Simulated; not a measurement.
**NiSi2 (Si2Ni-type): bands and what follows from them**

What do the bands of NiSi2 (Si2Ni-type) imply? The runs give the Fermi surface and transport coefficients.

The COD entry's cell or inner coordinates are ideal or old and differ from later refinements, so a difference from it is no clean test against experiment.

Program: an electronic-structure code. Level of theory: DFT LDA, scalar-relativistic, plane waves, PAW. These are calculated values, not measurements.

3 further runs of the same task are left out: 3 set aside as unsound or not needed.

**1. The system as given**

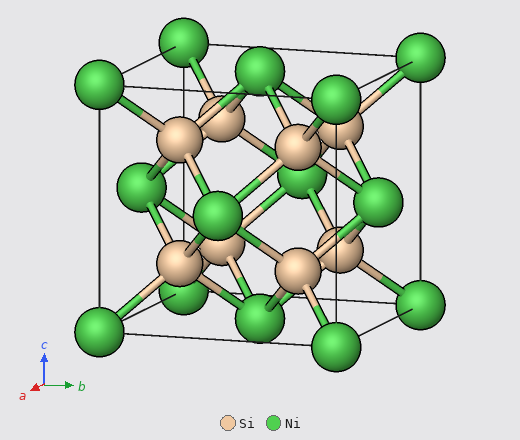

Start, viewed slightly off an axis; silicon light orange, nickel green. Atoms on the faces are drawn again on the opposite ones. The cell drawn here is the conventional one.

Coordinates:

```
CELL_PARAMETERS angstrom
0.00000 2.69750 2.69750
2.69750 0.00000 2.69750
2.69750 2.69750 0.00000
ATOMIC_POSITIONS crystal
Si 0.25000 0.25000 0.25000
Si 0.75000 0.75000 0.75000
Ni 0.00000 0.00000 0.00000
```

The cell is the deposited one, not relaxed. An earlier run on this cell at LDA gave -4.11 GPa at 13.086 Å³/atom (12×12×12 mesh), no gap, no moment left. The cell is stretched at this level.

**2. Bands on a fine mesh, Fermi surface**

input.yaml

```yaml
crystal:
  lattice:
    - [0.0, 2.6975011173, 2.6975011173]
    - [2.6975011173, 0.0, 2.6975011173]
    - [2.6975011173, 2.6975011173, 0.0]
  atoms:
    - { symbol: Si, position: [0.25, 0.25, 0.25] }
    - { symbol: Si, position: [0.75, 0.75, 0.75] }
    - { symbol: Ni, position: [0.0, 0.0, 0.0] }
basis:
  ecutwfc: 420
  ecutrho_ratio: 4
kpoints:
  mp_grid: { grid: [12, 12, 12] }
hamiltonian:
  xc: lda
scf:
  occupations: { method: gaussian, width: 0.05 }
output:
  forces: true
  stress: true
  eigenvalues: true
  eigenstates:
    nscf_kmesh: { grid: [20, 20, 20] }
    de_dk: true
    e_range: [-2.5, 2.5]
  write_density: true
  write_potential: true
  elf: true
  volumetric_format: npy
```

Started as:

```console
$ dft run input.yaml --threads 4 --pin off --max-ram 9216MiB --backend cpu --events-out ev --progress --plain --runs-dir out
```

Log, shortened:

```text
Warning: RAYON_NUM_THREADS=4 ignored (pool sized by the plan → 4); use --threads N
[...]
Pseudopotentials: kind: paw
Pseudopotential: Si, paw, valence charge 4, recommended cutoff 420 eV (normal), Si.paw
Pseudopotential: Ni, paw, valence charge 18, recommended cutoff 420 eV (normal), Ni.paw
Functional definition: SPW92
[...]
Crystal: 3 atoms, lattice volume = 39.257 Å³
Basis set: ecut = 420 eV, 749 PW (Γ)
Bands: 17, of which v1, the nominal top of the filled ones, is band 13 counted from 1 (12 counted from 0)
Symmetry: 48 space group operations
Space group: Fm-3m (ITA 225), of the structure as read, at distance tolerance 3.4e-5 Å
k-points: 72 of 1728
[...]
SCF iter   1: F=—  HF=-6992.074307 eV  |F-HF|=—  |Δ(HF+E_count)|=         —  Δρ=1.72e-2  dr2=5.93e-2  ethr=1.77e-3  ⟨swp⟩=5.3  Hψ=6320  notcnv=0
[...]
SCF iter   9: F=-6992.065249 eV  HF=-6992.065249 eV  |F-HF|=0.00e0  |Δ(HF+E_count)|=  1.81e-10  Δρ=1.10e-7  dr2=4.01e-12  ethr=1.00e-12  ⟨swp⟩=5.0  Hψ=6519  notcnv=0
[...]
NSCF: frozen V_eff on 256 k-points
SCF converged after 9 iterations
Free energy (F): -6992.065249 eV
[...]
E sigma→0 (E₀):  -6992.064521 eV
Entropy (-TS):   -0.001454 eV (-0.485 meV/atom)
Fermi energy:    13.097791 eV
[...]
--- Forces (eV/Å), atoms counted from 1 ---
  atom   1  Si    -0.00000000    -0.00000000    -0.00000000
  atom   2  Si     0.00000000    -0.00000000    -0.00000000
  atom   3  Ni    -0.00000000    -0.00000000     0.00000000
[...]
--- Stress (GPa, compression-positive) ---
       -4.105995       0.000000      -0.000000
       -0.000000      -4.105995      -0.000000
        0.000000      -0.000000      -4.105995
  P = ⅓ Tr σ = -4.1060 GPa (-41.060 kbar)
--- Band table (eV; the first three rows and the last of 72) ---
  k-point 0: bands = ["-90.7190", "-51.5503", "-51.5503", "-51.5503", "-0.7668", "7.8489", "7.8489", "7.8489", "9.5646", "9.5646", "12.7623", "14.8541", "14.8541", "14.8541", "15.3784", "15.3784", "15.3784"]
[...]
--- Fermi surface from the table of eigenstates, both spin states counted (twice the sheets' area in a run without spin) ---
  How far the three rows differ hints at the mesh's error and does not bound it.
  reading                E - E_F (eV)   area (Å⁻²)  resistivity times mean free path along x, y, z (Ω·m²), under one mean free path over the surface
  by tetrahedra                0.0213       23.985  1.2746e-15  1.2746e-15  1.2746e-15
  by the states' slopes  not read: the table lacks a row of a band that the level cuts (widen output.eigenstates.e_range, raise output.eigenstates.top_band)
  on every second point        0.0401       21.611  1.4146e-15  1.4146e-15  1.4146e-15
```

It took 2.8 s on 4 threads of Arm Neoverse V1, shared host; peak memory 0.41 GiB.

In short: volume 13.086 Å³/atom, pressure -4.11 GPa, metallic.

Bands that cross the Fermi level on the 20×20×20 mesh (edges cut at 2.5 eV from it):

```
spin  band  lowest (eV)  highest (eV)
both    12        -2.50          1.76
both    13        -2.49          1.76
both    14        -0.41          2.25
```

Axes a, b and c in the maps are those of this run's conventional cell (a, b, c = 5.395, 5.395, 5.395 Å).

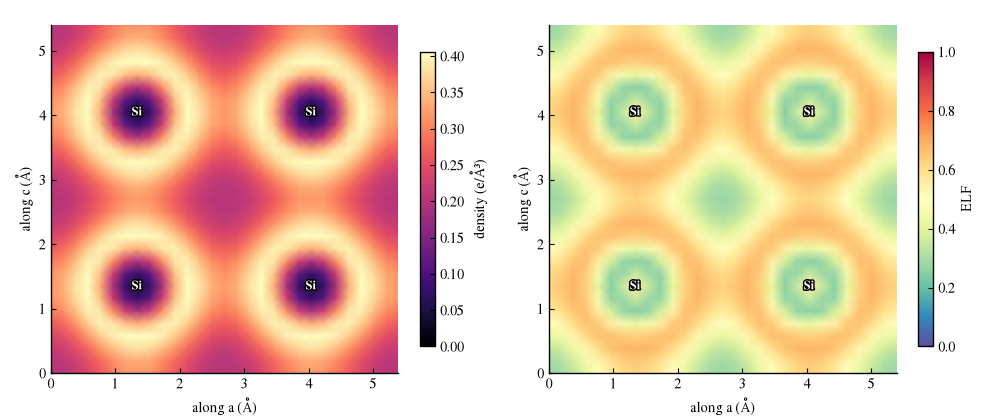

Density (left) and ELF (right) in a lattice plane of the grid's cell (edges 5.40 and 5.40 Å, at 0.250 of the third edge), which holds Si. Only atoms in the plane are labelled. Both are smooth fields of the valence electrons: close to the nuclei they are not physical.

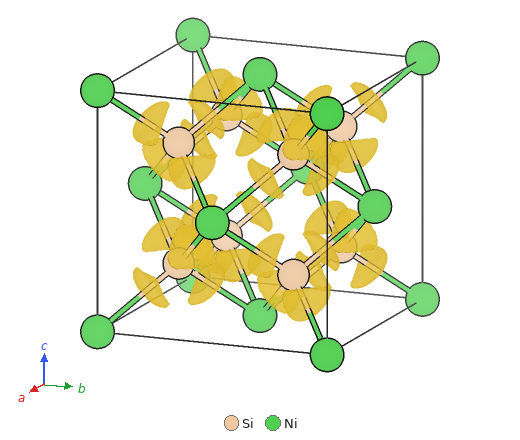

Surface of ELF = 0.70, drawn in one cell.

Outside the cores ELF peaks at 0.76 on the Si–Ni line, 0.9 Å from Si.

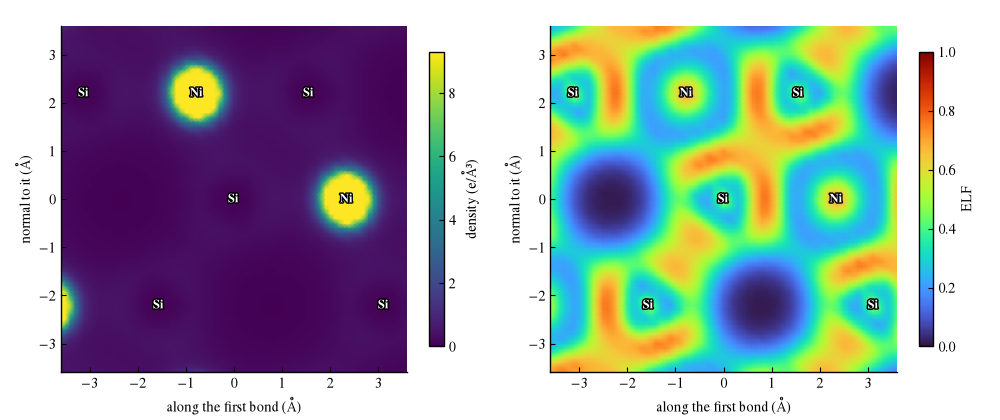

Density and ELF in the plane through atom 1 (Si) and two of its nearest Ni neighbours; the density scale stops at 9.30 e/Å³.

**3. States of the whole zone by energy, transport at constant relaxation time**

Edit input.yaml of step 2 so:

```diff
@@ -22,9 +22,2 @@
   eigenvalues: true
-  eigenstates:
-    nscf_kmesh: { grid: [20, 20, 20] }
-    de_dk: true
-    e_range: [-2.5, 2.5]
-  write_density: true
-  write_potential: true
-  elf: true
-  volumetric_format: npy
+  states_by_energy: { minimum_broadening: 0.05 }
```

Started as:

```console
$ dft run input.yaml --threads 4 --pin off --max-ram 9216MiB --backend cpu --events-out ev --progress --plain --runs-dir out
```

Log:

```text
Warning: RAYON_NUM_THREADS=4 ignored (pool sized by the plan → 4); use --threads N
Engine: dft, aarch64-unknown-linux-gnu
[... 4 set-up lines as earlier in the session ...]
  exchange = slater_x
  correlation = pw_c
Crystal: 3 atoms, lattice volume = 39.257 Å³
Basis set: ecut = 420 eV, 749 PW (Γ)
Bands: 17, of which v1, the nominal top of the filled ones, is band 13 counted from 1 (12 counted from 0)
[... 2 set-up lines as earlier in the session ...]
k-points: 72 of 1728
Non-local potential: Si, projectors of the file, l = 0: 2, l = 1: 2, l = 2: 2
Non-local potential: Ni, projectors of the file, l = 0: 3, l = 1: 2, l = 2: 3, l = 3: 1
PAW form: soft (Blöchl's): semilocal exchange-correlation on the pseudo side does not see the compensation charge
PAW frozen core: Si, regenerated for the run's functional, and the local potential with it (the file was generated under x = pbe(κ = 0.804, μ = 0.2195149727645171), c = pbe(β = 0.06672455060314922))
PAW frozen core: Ni, regenerated for the run's functional, and the local potential with it (the file was generated under x = pbe(κ = 0.804, μ = 0.2195149727645171), c = pbe(β = 0.06672455060314922))
PAW one-centre angular grid: Si, 110 points (default); XC on 64 Gauss nodes
PAW one-centre angular grid: Ni, 590 points (default); XC on 64 Gauss nodes
Initial density: superposition of atomic densities (neutral atoms: chi_scale 0, normalization atom), corrected by the library's trained network
Initial wavefunctions: pseudopotential atomic-orbital guess
Functional: x = slater, c = lda
SCF iter   1: F=—  HF=-6992.074307 eV  |F-HF|=—  |Δ(HF+E_count)|=         —  Δρ=1.72e-2  dr2=5.93e-2  ethr=1.77e-3  ⟨swp⟩=5.3  Hψ=6320  notcnv=0
preconditioner: auto → Kerker (q_TF=auto, 2.547 Å⁻¹)  [metal: Δε(μ)=0.065 eV  Ē_g=8.248 eV  σ=0.050 eV  W_gap=0.50  n_scr=14 (ndim 8)  ℏωp=25.1 eV  f_vac=0.000  D(μ)=1.40/eV (n_scr^D=14)]
SCF iter   2: F=—  HF=-6992.066388 eV  |F-HF|=—  |Δ(HF+E_count)|=   7.92e-3  Δρ=4.07e-3  dr2=3.85e-3  ethr=2.28e-4  ⟨swp⟩=2.5  Hψ=2268  notcnv=0  defer=8
SCF iter   3: F=—  HF=-6992.065615 eV  |F-HF|=—  |Δ(HF+E_count)|=   7.73e-4  Δρ=1.54e-3  dr2=8.39e-4  ethr=1.48e-5  ⟨swp⟩=1.0  Hψ=1214  notcnv=0  defer=10
SCF iter   4: F=—  HF=-6992.065271 eV  |F-HF|=—  |Δ(HF+E_count)|=   3.44e-4  Δρ=3.74e-4  dr2=7.74e-5  ethr=3.23e-6  ⟨swp⟩=2.5  Hψ=1740  notcnv=0  defer=10
SCF iter   5: F=—  HF=-6992.065248 eV  |F-HF|=—  |Δ(HF+E_count)|=   2.32e-5  Δρ=6.56e-5  dr2=1.91e-6  ethr=2.98e-7  ⟨swp⟩=2.5  Hψ=1704  notcnv=0  defer=10
SCF iter   6: F=—  HF=-6992.065249 eV  |F-HF|=—  |Δ(HF+E_count)|=   6.56e-7  Δρ=4.65e-5  dr2=7.32e-7  ethr=7.36e-9  ⟨swp⟩=2.0  Hψ=2137  notcnv=0  defer=10
SCF iter   7: F=-6992.065249 eV  HF=-6992.065249 eV  |F-HF|=6.28e-10  |Δ(HF+E_count)|=   1.68e-8  Δρ=9.08e-6  dr2=2.31e-8  ethr=3.85e-10  ⟨swp⟩=3.4  Hψ=5141  notcnv=0
SCF 1 converged in 7 iterations: F = -6992.065249 eV  dr2 = 2.31e-8
NSCF: frozen V_eff on 8 k-points
SCF converged after 7 iterations
Free energy (F): -6992.065249 eV
Harris-Foulkes:  -6992.065249 eV  (|F-HF|=6.28e-10)
Internal energy: -6992.063794 eV  (E = F + TS)
E sigma→0 (E₀):  -6992.064521 eV
Entropy (-TS):   -0.001454 eV (-0.485 meV/atom)
Fermi energy:    13.097761 eV
--- Per-component energies (eV) ---
  E_band       = -345.344027
  E_kinetic    = 372.250618
  E_local      = -4905.413954  (includes V_loc(G=0)·N_el)
  E_nonlocal   = 685.239023
  E_hartree    = 2118.914627
  E_xc         = -198.838878
  E_vxc        = -209.948631  (∫ρ·V_xc dr)
  E_paw        = -2531.816518  (= ΣΔE_a)
  E_vpaw       = -525.290872  (= ΣTr[D̂ρ^β])
  E_aug_tail   = 0.000406  (compensation charges beyond the density's cutoff)
  E_ewald      = -2533.001899
  E_core_change = 0.602782  (= ΣΔE_core)
  E_smearing   = -0.001454  (= −TS)
  E_closure    = 0.000000  (closes the sum)
  Σ components = -6992.065249   (vs F -6992.065249, Δ=0.00e0)
--- Forces (eV/Å), atoms counted from 1 ---
  atom   1  Si    -0.00000000    -0.00000000    -0.00000000
  atom   2  Si    -0.00000000    -0.00000000     0.00000000
  atom   3  Ni     0.00000000     0.00000000    -0.00000000
  max |Σ_I F_I| component: 7.40e-17 eV/Å
--- Stress (GPa, compression-positive) ---
       -4.105589       0.000000       0.000000
        0.000000      -4.105589      -0.000000
       -0.000000      -0.000000      -4.105589
  P = ⅓ Tr σ = -4.1056 GPa (-41.056 kbar)
--- Band table (eV; the first three rows and the last of 72) ---
  k-point 0: bands = ["-90.7191", "-51.5504", "-51.5504", "-51.5504", "-0.7668", "7.8488", "7.8488", "7.8488", "9.5645", "9.5645", "12.7623", "14.8541", "14.8541", "14.8541", "15.3784", "15.3784", "15.3784"]
  k-point 1: bands = ["-90.7191", "-51.5505", "-51.5504", "-51.5504", "-0.6634", "7.6414", "7.8819", "7.8819", "9.5449", "9.5449", "12.6268", "13.8406", "14.3287", "14.3287", "15.9050", "15.9050", "16.6128"]
  k-point 2: bands = ["-90.7191", "-51.5507", "-51.5504", "-51.5504", "-0.3550", "7.0602", "7.9724", "7.9724", "9.5029", "9.5029", "11.6654", "13.6524", "13.6524", "13.7718", "16.0543", "16.0543", "17.0413"]
  k-point 71: bands = ["-90.7191", "-51.5511", "-51.5511", "-51.5508", "4.1801", "4.1801", "6.0133", "6.3575", "9.3320", "9.3320", "9.4440", "9.9020", "10.6665", "15.3469", "15.3469", "17.7468", "18.3597"]
```

It took 50 s on 4 threads of Arm Neoverse V1, shared host; peak memory 0.88 GiB.

Result: volume 13.086 Å³/atom, pressure -4.11 GPa, metallic.

A script then sums the file of states by energy over Fermi windows, for rigid-band transport at a constant relaxation time τ. Negative carriers are holes, and the chemical potential counts from the run's Fermi level:

```
T (K)  electrons added (10¹⁹ cm⁻³)  chemical potential (eV)  σ/τ xx (10²⁰/Ω m s)  Seebeck xx (μV/K)  Lorenz xx (10⁻⁸ V²/K²)
  600                            0                    0.011                 6.55                 -8                    2.47
  600                            1                    0.012                 6.56                 -8                    2.47
  600                           -1                    0.011                 6.55                 -8                    2.47
  600                           10                    0.016                 6.57                 -8                    2.47
  600                          -10                    0.007                 6.54                 -8                    2.47
  600                          100                    0.056                 6.73                 -9                    2.48
  600                         -100                   -0.035                 6.39                 -8                    2.47
  900                            0                    0.008                 6.58                -13                    2.52
  900                            1                    0.008                 6.58                -13                    2.52
  900                           -1                    0.007                 6.58                -13                    2.52
  900                           10                    0.012                  6.6                -13                    2.52
  900                          -10                    0.003                 6.56                -13                    2.52
  900                          100                    0.052                 6.76                -13                    2.52
  900                         -100                   -0.038                 6.42                -12                    2.53
```

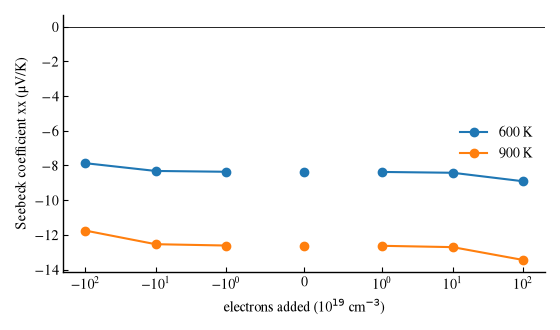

Seebeck coefficient against doping.

**4. Results**

| quantity | value |
| --- | --- |
| Fermi-surface area, spins summed | 23.98 Å⁻² |
| resistivity × mean free path, xx and zz | 1.27, 1.27 × 10⁻¹⁵ Ω m² |
| largest S²σ/τ along x | at 900 K with 100 × 10¹⁹ cm⁻³ electrons, S = -13 μV/K |

What this shows: On the fine mesh the Fermi surface has sheets from 3 bands. Among the cases computed, S²σ/τ along x is largest at 900 K for electron doping of 100 × 10¹⁹ cm⁻³. That is the edge of the range tried, not a located peak. Spin polarisation wasn't allowed in this run.
